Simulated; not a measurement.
## Field-gradient calculation of Fe2O3 (part 1 of 2)

- system: Fe2O3 (R-3c, 10 atoms in the cell)
- method: DFT, PBE, plane-wave PAW, default files, scalar-relativistic, spin-polarised

It belongs to a series of runs on one base structure; here: antiparallel start moments at the relaxed positions. Figures and captions count atoms from 1; the log counts them from 0 in places.

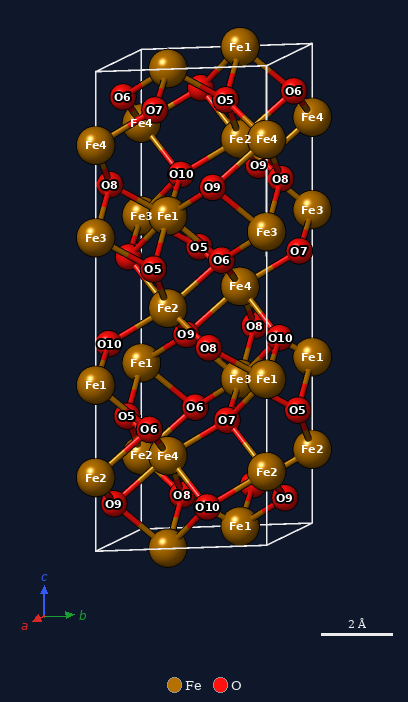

Figure 1. The input geometry (ball-and-stick view of the cell 3 times as large as that of the calculation, set on its symmetry axes, seen slightly off an axis; atoms are numbered from 1 in the order of the input). Near neighbours in the crystal (not all of them lie inside the picture): Fe has 6 O at 1.98 to 2.07 Å; O has 4 Fe at 1.98 to 2.07 Å.

Input
```yaml
crystal:
  lattice:
    - [2.519, 1.4543453281, 4.5906666667]
    - [-2.519, 1.4543453281, 4.5906666667]
    - [0.0, -2.9086906562, 4.5906666667]
  atoms:
    - { symbol: Fe, position: [0.3463208287, 0.3463208287, 0.3463208287], spin: 5.0 }
    - { symbol: Fe, position: [0.1536791713, 0.1536791713, 0.1536791713], spin: 5.0 }
    - { symbol: Fe, position: [0.6536791713, 0.6536791713, 0.6536791713], spin: -5.0 }
    - { symbol: Fe, position: [0.8463208287, 0.8463208287, 0.8463208287], spin: -5.0 }
    - { symbol: O, position: [0.5648112367, 0.9351887633, 0.25] }
    - { symbol: O, position: [0.25, 0.5648112367, 0.9351887633] }
    - { symbol: O, position: [0.9351887633, 0.25, 0.5648112367] }
    - { symbol: O, position: [0.4351887633, 0.0648112367, 0.75] }
    - { symbol: O, position: [0.75, 0.4351887633, 0.0648112367] }
    - { symbol: O, position: [0.0648112367, 0.75, 0.4351887633] }
magnetization:
  spin_polarized: true
kpoints:
  mp_grid: { grid: [11, 11, 11] }
scf:
  occupations: { method: fermi_dirac, width: 0.05 }
hamiltonian:
  xc: pbe
  pseudopotentials: { kind: paw }
output:
  forces: true
  stress: true
  populations: true
  efg:
    quadrupole_moments_barn: { Fe: 0.16, O: -0.02558 }
    contact_densities: true
```

Launched with:
```bash
dft run input.yaml --threads 4 --pin off --max-ram 8192MiB --backend cpu --events-out ev --progress --plain --runs-dir out
```

What the program printed
```
Warning: where an SCF of this run starts from atoms to list the orders of its open shells, Fe (sites 0, 1, from 0) starts with 4.00 μB on its 3d shell, in the place of the 5.00 μB that the deck gives it: its open shells can hold no more by Hund's first rule. To start from spheres of the given moment, type scf.initial_density.shell_occupations: []
Warning: where an SCF of this run starts from atoms to list the orders of its open shells, Fe (sites 2, 3, from 0) starts with -4.00 μB on its 3d shell, in the place of the -5.00 μB that the deck gives it: its open shells can hold no more by Hund's first rule. To start from spheres of the given moment, type scf.initial_density.shell_occupations: []
Engine: dft, x86_64-unknown-linux-gnu
Pseudopotentials: kind: paw
Pseudopotential: Fe, paw, valence charge 16, recommended cutoff 420 eV (normal), Fe.paw
Pseudopotential: O, paw, valence charge 6, recommended cutoff 420 eV (normal), O.paw
Functional definition: PBE
  parameter kappa = 0.804
  parameter beta = 0.06672455060314922
  exchange = pbe_x(kappa = kappa, mu = beta*pi^2/3)
  correlation = pbe_c(beta = beta)
Crystal: 10 atoms, lattice volume = 100.907 Å³
Basis set: ecut = 420 eV, 1947 PW (Γ), exchange–correlation on 80×80×80 points (8 copies of the dense FFT grid, shifted against one another)
Bands: 72, of which v1, the nominal top of the filled ones, is band 50 counted from 1 (49 counted from 0)
Symmetry: 6 space group operations
Space group: R32 (ITA 155), of the structure as read, at distance tolerance 4.7e-5 Å
Magnetic group: BNS 167.106 (UNI 1336), of the structure as read, at distance tolerance 4.7e-5 Å
k-points: 146 of 1331 (time reversal used)
Non-local potential: Fe, projectors of the file, l = 0: 3, l = 1: 2, l = 2: 3, l = 3: 1
Non-local potential: O, projectors of the file, l = 0: 2, l = 1: 2, l = 2: 1
PAW form: soft (Blöchl's): semilocal exchange-correlation on the pseudo side does not see the compensation charge
PAW one-centre angular grid: Fe, 590 points (default); XC on 64 Gauss nodes
PAW one-centre angular grid: O, 110 points (default); XC on 64 Gauss nodes
Initial density: superposition of atomic densities (chi_scale 0.1, normalization cell, long waves kept (reshape's long-wave potential 0.01 eV rms))
Starting moments: Σ|m| = 20 μB on 4 of 10 sites
Starting magnetic order: antiferromagnet; an inversion exchanges its spin sublattices: spin-degenerate at every k-point
Initial wavefunctions: pseudopotential atomic-orbital guess
Functional: x = pbe(κ = 0.804, μ = 0.2195149727645171), c = pbe(β = 0.06672455060314922)
SCF iter   1: F=—  HF=-21322.931925 eV  |F-HF|=—  |Δ(HF+E_count)|=         —  Δρ=6.25e-2 (↑6.25e-2 ↓6.25e-2)  dr2=1.11e1  dr2_m=5.95e-1  M=-0.000 μB ∫|m|=13.318 μB  β_m=0.30  ethr=3.10e-3  ⟨swp⟩=4.8  Hψ=70712  notcnv=0  defer=109
Mixer restart at iter 1: flushing history
preconditioner: auto → Kerker (q_TF=auto, 2.724 Å⁻¹)  [metal: Δε(μ)=0.008 eV  Ē_g=12.780 eV  σ=0.050 eV  W_gap=0.04  n_scr=32 (ndim 8)  ℏωp=30.5 eV  f_vac=0.004  D(μ)=8.89/eV (n_scr^D=118)]
spin=Collinear: Kerker preconditioning applied to the charge; magnetization (m = ρ↑ − ρ↓) channel mixes plain (no charge-response kernel on spin).
SCF iter   2: F=—  HF=-21323.279305 eV  |F-HF|=—  |Δ(HF+E_count)|=   3.47e-1  Δρ=2.59e-2 (↑2.59e-2 ↓2.59e-2)  dr2=1.71e0  dr2_m=2.07e-1  M=-0.000 μB ∫|m|=14.524 μB  β_m=0.34  ethr=3.10e-3  ⟨swp⟩=3.6  Hψ=40517  notcnv=0  defer=3466
SCF iter   3: F=—  HF=-21323.419739 eV  |F-HF|=—  |Δ(HF+E_count)|=   1.40e-1  Δρ=1.73e-2 (↑1.73e-2 ↓1.73e-2)  dr2=7.25e-1  dr2_m=1.04e-1  M=-0.000 μB ∫|m|=14.697 μB  β_m=0.64  ethr=1.71e-3  ⟨swp⟩=2.0  Hψ=23316  notcnv=0  defer=3466
SCF iter   4: F=—  HF=-21323.484289 eV  |F-HF|=—  |Δ(HF+E_count)|=   6.45e-2  Δρ=5.80e-3 (↑5.80e-3 ↓5.80e-3)  dr2=9.11e-2  dr2_m=1.31e-2  M=-0.000 μB ∫|m|=14.928 μB  β_m=0.77  ethr=7.25e-4  ⟨swp⟩=2.6  Hψ=34271  notcnv=0  defer=3450
SCF iter   5: F=—  HF=-21323.493449 eV  |F-HF|=—  |Δ(HF+E_count)|=   9.16e-3  Δρ=3.92e-3 (↑3.92e-3 ↓3.92e-3)  dr2=3.55e-2  dr2_m=5.06e-3  M=0.000 μB ∫|m|=15.040 μB  β_m=0.87  ethr=9.11e-5  ⟨swp⟩=2.7  Hψ=32658  notcnv=0  defer=3450
SCF iter   6: F=—  HF=-21323.499448 eV  |F-HF|=—  |Δ(HF+E_count)|=   6.00e-3  Δρ=8.83e-4 (↑8.81e-4 ↓8.83e-4)  dr2=2.99e-3  dr2_m=9.27e-5  M=0.000 μB ∫|m|=14.986 μB  β_m=0.93  ethr=3.55e-5  ⟨swp⟩=2.6  Hψ=35611  notcnv=0  defer=3450
SCF iter   7: F=—  HF=-21323.500463 eV  |F-HF|=—  |Δ(HF+E_count)|=   1.02e-3  Δρ=3.08e-4 (↑2.83e-4 ↓3.08e-4)  dr2=1.79e-4  dr2_m=5.17e-5  M=0.000 μB ∫|m|=15.000 μB  β_m=0.97  ethr=2.99e-6  ⟨swp⟩=2.0  Hψ=29132  notcnv=0  defer=3450
SCF iter   8: F=—  HF=-21323.500610 eV  |F-HF|=—  |Δ(HF+E_count)|=   1.47e-4  Δρ=2.24e-4 (↑2.24e-4 ↓1.69e-4)  dr2=6.72e-5  dr2_m=2.15e-5  M=-0.000 μB ∫|m|=14.999 μB  β_m=0.98  ethr=1.79e-7  ⟨swp⟩=2.0  Hψ=28960  notcnv=0  defer=3450
SCF iter   9: F=—  HF=-21323.500639 eV  |F-HF|=—  |Δ(HF+E_count)|=   2.93e-5  Δρ=1.27e-4 (↑6.47e-5 ↓1.27e-4)  dr2=2.57e-5  dr2_m=1.91e-6  M=0.000 μB ∫|m|=15.001 μB  β_m=0.83  ethr=6.72e-8  ⟨swp⟩=2.0  Hψ=30715  notcnv=0  defer=3450
SCF iter  10: F=—  HF=-21323.500640 eV  |F-HF|=—  |Δ(HF+E_count)|=   1.09e-6  Δρ=5.33e-5 (↑4.24e-5 ↓5.33e-5)  dr2=6.68e-6  dr2_m=1.84e-7  M=-0.000 μB ∫|m|=15.001 μB  β_m=0.72  ethr=2.57e-8  ⟨swp⟩=2.0  Hψ=32780  notcnv=0  defer=3450
SCF iter  11: F=—  HF=-21323.500641 eV  |F-HF|=—  |Δ(HF+E_count)|=   7.57e-7  Δρ=2.26e-5 (↑2.26e-5 ↓1.32e-5)  dr2=8.02e-7  dr2_m=1.03e-7  M=-0.000 μB ∫|m|=15.001 μB  β_m=0.85  ethr=6.68e-9  ⟨swp⟩=2.4  Hψ=29203  notcnv=0  defer=3450
SCF iter  12: F=—  HF=-21323.500642 eV  |F-HF|=—  |Δ(HF+E_count)|=   4.92e-7  Δρ=5.88e-6 (↑4.61e-6 ↓5.88e-6)  dr2=6.05e-8  dr2_m=9.25e-9  M=-0.000 μB ∫|m|=15.001 μB  β_m=0.92  ethr=8.02e-10  ⟨swp⟩=2.1  Hψ=29884  notcnv=0  defer=3450
SCF iter  13: F=-21323.500642 eV  HF=-21323.500642 eV  |F-HF|=8.67e-9  |Δ(HF+E_count)|=   1.10e-8  Δρ=2.53e-6 (↑2.53e-6 ↓2.01e-6)  dr2=1.23e-8  dr2_m=1.62e-9  M=0.000 μB ∫|m|=15.001 μB  ethr=6.05e-11  ⟨swp⟩=8.3  Hψ=93058  notcnv=0
SCF 1 converged in 13 iterations: F = -21323.500642 eV  dr2 = 1.23e-8
  greatest PAW one-centre occupation: 1.003 electrons in one spin orbital (limit 2), on the Fe atom at site 2 (counted from 0), in its partial waves of l = 1
```

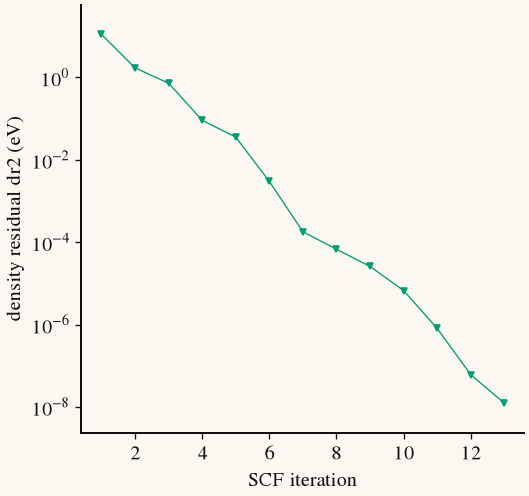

Figure 2. Convergence of the self-consistent field: density residual dr2 against the SCF iteration. The residual falls at every step.

```
WARN: an SCF from antiferromagnetic starting moments (5.00, -5.00, 5.00, -5.00, 0.00, 0.00, 0.00, 0.00, 0.00, 0.00 Bohr magnetons, atom by atom) was not made, by what the run has read of turns of its moments that order reads lower: the deck asks for what bars it, or types moments that do (magnetization.spin_polarized, in the input reference, names some of the keys), or the run goes by scf.lower_state_search: light, the default, which as a rule tries one only behind a close that has lost an order of both signs, or on which an open d or half-filled 4f shell of a PAW file has lost a moment that was set nearer to Hund's than to what is left; or, under a Hubbard U, one that names an f shell that the input leaves bare beside given moments, or a larger moment for a shell of low spin that is given one. standard, with a start from the atoms, tries one behind each close (in a relaxation, ahead of its steps or at their end). To set out from that order, type those moments (crystal.atoms[].spin; where shells were raised to Hund's moment, beside crystal.symmetry.detect: false) under scf.lower_state_search: light. The bands of the close that named these starting moments, or of the one ahead of a search that led to it (under cold or Methfessel-Paxton smearing those of the Gaussian ahead of it) read a cost of -694.29 meV for the turn to them, carried on from a small turn (-694.29 by the pairs of d shells alone)
SCF converged after 13 iterations
Magnetization: 0.0000 μB (50.0000 up, 50.0000 down)
Absolute magnetization: 15.0090 μB (∫|ρ↑−ρ↓|, with the PAW one-centre terms)
Spin contamination: 7.8152 ħ² per cell (⟨S²⟩ above its minimum at these occupations)
Per-site moments (μB) at R_I (Å): [(3.335688190253381, 0.8171408316321376), (3.3356881902533835, 0.8171408316321379), (-3.3356891595338465, 0.8171408316321381), (-3.3356891595338447, 0.8171408316321378), (-0.038296545777974325, 0.8171408316321378), (-0.038296545777973534, 0.817140831632138), (-0.0382965457779744, 0.8171408316321379), (0.0382986232908252, 0.8171408316321376), (0.03829862329082525, 0.8171408316321378), (0.03829862329082474, 0.8171408316321378)]
Free energy (F): -21323.500642 eV
Harris-Foulkes:  -21323.500642 eV  (|F-HF|=8.67e-9)
Internal energy: -21323.471712 eV  (E = F + TS)
E sigma→0 (E₀):  -21323.486177 eV
Entropy (-TS):   -0.028930 eV (-2.893 meV/atom)
Fermi energy:    11.387272 eV
--- Per-component energies (eV) ---
  E_band       = -1309.985370
  E_kinetic    = 2399.045499
  E_local      = -12286.428974  (includes V_loc(G=0)·N_el)
  E_nonlocal   = 1188.837515
  E_hartree    = 4973.096386
  E_xc         = -900.678610
  E_vxc        = -1154.047999  (∫ρ·V_xc dr)
  E_paw        = -6413.708240  (= ΣΔE_a)
  E_vpaw       = -1403.604707  (= ΣTr[D̂ρ^β])
  E_aug_tail   = 0.017727  (compensation charges beyond the density's cutoff)
  E_ewald      = -10283.653016
  E_smearing   = -0.028930  (= −TS)
  E_closure    = 0.000000  (closes the sum)
  Σ components = -21323.500642   (vs F -21323.500642, Δ=0.00e0)
--- Forces (eV/Å), atoms counted from 1 ---
  atom   1  Fe     0.00000000     0.00000000     0.66640923
  atom   2  Fe     0.00000000    -0.00000000    -0.66640923
  atom   3  Fe     0.00000000    -0.00000000    -0.66636728
  atom   4  Fe    -0.00000000     0.00000000     0.66636728
  atom   5  O     -0.27555584     0.00000000     0.00000000
  atom   6  O      0.13777792    -0.23863835     0.00000000
  atom   7  O      0.13777792     0.23863835    -0.00000000
  atom   8  O      0.27559030     0.00000000     0.00000000
  atom   9  O     -0.13779515     0.23866820    -0.00000000
  atom  10  O     -0.13779515    -0.23866820     0.00000000
  max |Σ_I F_I| component: 1.16e-18 eV/Å
--- Stress (GPa, compression-positive) ---
       -0.397104       0.000000       0.000000
        0.000000      -0.397104       0.000000
        0.000000       0.000000       0.952279
  P = ⅓ Tr σ = 0.0527 GPa (0.527 kbar)
```

The run behind this (10 atoms in its input) took 2 min of wall time on 4 threads of Intel Xeon Platinum 8259CL (Skylake/Cascade Lake), with a peak memory of 1.8 GiB. The host was shared, so the time is rough. The program was a development build.
